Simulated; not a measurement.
# CH6BClSi: single points with varied inputs, part 2 of 2

Gaussian basis; the settings change from run to run.

## 9. HSE06/STO-3G

This run has charge +1, multiplicity 2, D4 dispersion, high accuracy.

The input, in.yaml:

```yaml
crystal:
  periodic: [false, false, false]
  atoms:
    - {symbol: B, position_ang: [-1.284820, 0.950477, 0.110894]}
    - {symbol: C, position_ang: [-0.599051, -0.351399, -0.337513]}
    - {symbol: Si, position_ang: [1.205650, -0.325866, 0.174832]}
    - {symbol: Cl, position_ang: [2.091277, -2.078547, -0.442384]}
    - {symbol: H, position_ang: [-1.282489, 1.916230, -0.596570]}
    - {symbol: H, position_ang: [-1.780712, 1.036514, 1.197098]}
    - {symbol: H, position_ang: [-0.562170, -0.484119, -1.423748]}
    - {symbol: H, position_ang: [-0.995478, -1.252032, 0.142519]}
    - {symbol: H, position_ang: [1.353082, -0.251379, 1.646545]}
    - {symbol: H, position_ang: [1.937811, 0.788921, -0.468771]}
basis:
  gaussian: {orbitals: STO-3G}
total_charge: 1
magnetization: {spin_polarized: true, initial_magnetization: 1}
hamiltonian: {xc: {name: HSE06}, dispersion: d4}
accuracy: high
```

Launch:

```
$ dft run in.yaml --threads 2 --pin off --events-out ev --progress --plain --max-ram 4352MiB
```

The program printed:

```text
Functional definition: HSE06
  name "HSE06"
  cite "Heyd, Scuseria & Ernzerhof, J. Chem. Phys. 118, 8207 (2003) doi:10.1063/1.1564060"
  cite "Krukau, Vydrov, Izmaylov & Scuseria, J. Chem. Phys. 125, 224106 (2006) doi:10.1063/1.2404663"
  cite "Heyd & Scuseria, J. Chem. Phys. 120, 7274 (2004) doi:10.1063/1.1668634"
  cite "Ernzerhof & Perdew, J. Chem. Phys. 109, 3313 (1998) doi:10.1063/1.476928"
  cite "Perdew, Burke & Ernzerhof, Phys. Rev. Lett. 77, 3865 (1996) doi:10.1103/PhysRevLett.77.3865"
  parent pbe
  parameter a = 0.25
  parameter omega = 0.11/bohr
  # The whole range is PBE's own exchange, as in plane waves. The composition of these papers is wPBEh.
  exchange = pbe_x - a*pbe_x_sr(omega) + a*exact_x_sr(omega)
  correlation = pbe_c
685 factors; integrals over basis functions are off by at most 1.7e-8 eV
89 factors; integrals over basis functions are off by at most 6.4e-10 eV
mean field evaluation 1: about -21939.8297 eV, gradient 2.0e1 eV
mean field evaluation 2: about -21937.5135 eV, gradient 2.9e1 eV
mean field evaluation 4: about -21943.2552 eV, gradient 9.5e0 eV
mean field evaluation 8: about -21944.6072 eV, gradient 1.4e0 eV
mean field evaluation 16: about -21944.5684 eV, gradient 1.0e-3 eV
mean field evaluation 32: about -21944.5684 eV, gradient 3.6e-6 eV
mean field evaluation 64: about -21944.5579 eV, gradient 5.0e-1 eV
mean field -21944.56841237 eV, -806.4480145920 hartree, gradient 1.3e-8 eV, S^2 0.753076; 6 other end points of the search recorded, 0 dependent functions left out
reference -21944.56841486 eV, -806.4480146833 hartree; 24, 23 occupied and 10, 11 virtual orbitals, 685 factors
Total energy: -21944.71064642 eV, -806.4532415967 hartree
```

It took 7.5 s on 2 threads of Arm Neoverse V1, shared host.

⟨S²⟩ 0.753.

## 10. PBE/def2-TZVPD

This run has D4 dispersion.

in.yaml: that of step 9 with these lines changed.

```diff
@@ -14,6 +14,4 @@
 basis:
-  gaussian: {orbitals: STO-3G}
-total_charge: 1
-magnetization: {spin_polarized: true, initial_magnetization: 1}
-hamiltonian: {xc: {name: HSE06}, dispersion: d4}
-accuracy: high
+  gaussian: {orbitals: def2-TZVPD}
+hamiltonian: {xc: {name: PBE}, dispersion: d4}
+output: {forces: true}
```

Launched as before.

The program printed:

```text
Functional definition: PBE
  name "PBE"
  cite "Perdew, Burke & Ernzerhof, Phys. Rev. Lett. 77, 3865 (1996) doi:10.1103/PhysRevLett.77.3865"
  parent pbe
  parameter kappa = 0.804
  parameter beta = 0.06672455060314922
  exchange = pbe_x(kappa = kappa, mu = beta*pi^2/3)
  correlation = pbe_c(beta = beta)
1200 factors; their error is unknown
mean field evaluation 1: about -22192.0635 eV, gradient 6.2e1 eV
mean field evaluation 2: about -22174.9341 eV, gradient 9.2e1 eV
mean field evaluation 4: about -22201.3874 eV, gradient 6.6e0 eV
mean field evaluation 8: about -22201.4800 eV, gradient 1.2e-1 eV
mean field evaluation 16: about -22201.4534 eV, gradient 3.7e-4 eV
mean field -22201.45343524 eV, -815.8883650594 hartree, gradient 2.2e-5 eV, S^2 0.000000; 0 other end points of the search recorded, 0 dependent functions left out
the calculation of the forces begins
reference -22201.45350020 eV, -815.8883674467 hartree; 24, 24 occupied and 193, 193 virtual orbitals, 1200 factors
Total energy: -22201.66290433 eV, -815.8960629067 hartree
Atom 0 at    -1.284820     0.950477     0.110894 Å, force     0.017940    -0.019714    -0.005707 eV/Å
Atom 1 at    -0.599051    -0.351399    -0.337513 Å, force    -0.158048     0.142712     0.027768 eV/Å
Atom 2 at     1.205650    -0.325866     0.174832 Å, force     0.011784     0.101104     0.050407 eV/Å
Atom 3 at     2.091277    -2.078547    -0.442384 Å, force     0.133631    -0.251379    -0.086216 eV/Å
Atom 4 at    -1.282489     1.916230    -0.596570 Å, force     0.002143     0.114587    -0.089873 eV/Å
Atom 5 at    -1.780712     1.036514     1.197098 Å, force    -0.059051     0.004987     0.133253 eV/Å
Atom 6 at    -0.562170    -0.484119    -1.423748 Å, force     0.029906    -0.029822    -0.237643 eV/Å
Atom 7 at    -0.995478    -1.252032     0.142519 Å, force    -0.070421    -0.204153     0.113456 eV/Å
Atom 8 at     1.353082    -0.251379     1.646545 Å, force     0.010288     0.008865     0.172307 eV/Å
Atom 9 at     1.937811     0.788921    -0.468771 Å, force     0.081827     0.132813    -0.077752 eV/Å
Dipole moment:    -0.136807     0.050008    -0.012821 e Å
```

Wall time 4.5 s (2 threads of Arm Neoverse V1, shared host); peak memory 0.27 GiB.

Largest force 0.297 eV/Å, dipole 0.70 D.

## 11. The runs in one table

```
            level  charge  multiplicity  geometry  functions  energy (eV)   time
     RPBE/cc-pVTZ       0             1   relaxed        212   -22211.989   19 s
   PBE/def2-mTZVP       0             1   relaxed        100   -22200.778  1.4 s
     B3LYP5/6-31G       0             1   relaxed         56   -22205.455  2.5 s
   B97/def2-mTZVP       1             2   relaxed        100   -22199.162   28 s
    PBE0/def2-SVP       0             1    shaken         94   -22194.523  1.9 s
 revPBE/def2-TZVP       0             1   relaxed        172   -22209.089  2.2 s
CAM-B3LYP/pcseg-2       0             3   relaxed        212   -22208.392   28 s
     HSE06/STO-3G       1             2   relaxed         34   -21944.711  7.5 s
   PBE/def2-TZVPD       0             1   relaxed        217   -22201.663  4.5 s
```

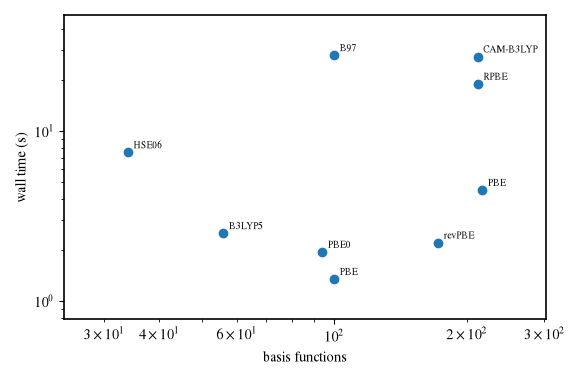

Wall time against the number of basis functions (shared host).

## 12. Outcome

The summary covers parts 1 to 2.

| quantity | value |
| --- | --- |
| runs | 9 |
| quickest | PBE/def2-mTZVP, 1.4 s |
| slowest | B97/def2-mTZVP, 28 s |
| spread of total energies, same state and geometry | 11.2 eV |
| dipole, same state and geometry | 0.67 to 1.71 D |

**Reading.** B97/def2-mTZVP took 21 times as long as PBE/def2-mTZVP. The jobs differ in tasks and options as well as level. Total energies at one charge and spin differ by 11 eV between levels, so only differences within one level mean anything. At the PBE0-D4/def2-TZVP geometry and in the same state, runs without warnings or point charges leave forces up to 2.56 eV/Å (B3LYP5/6-31G). At that geometry and state the dipole changes by 156 % between the lowest and highest value.
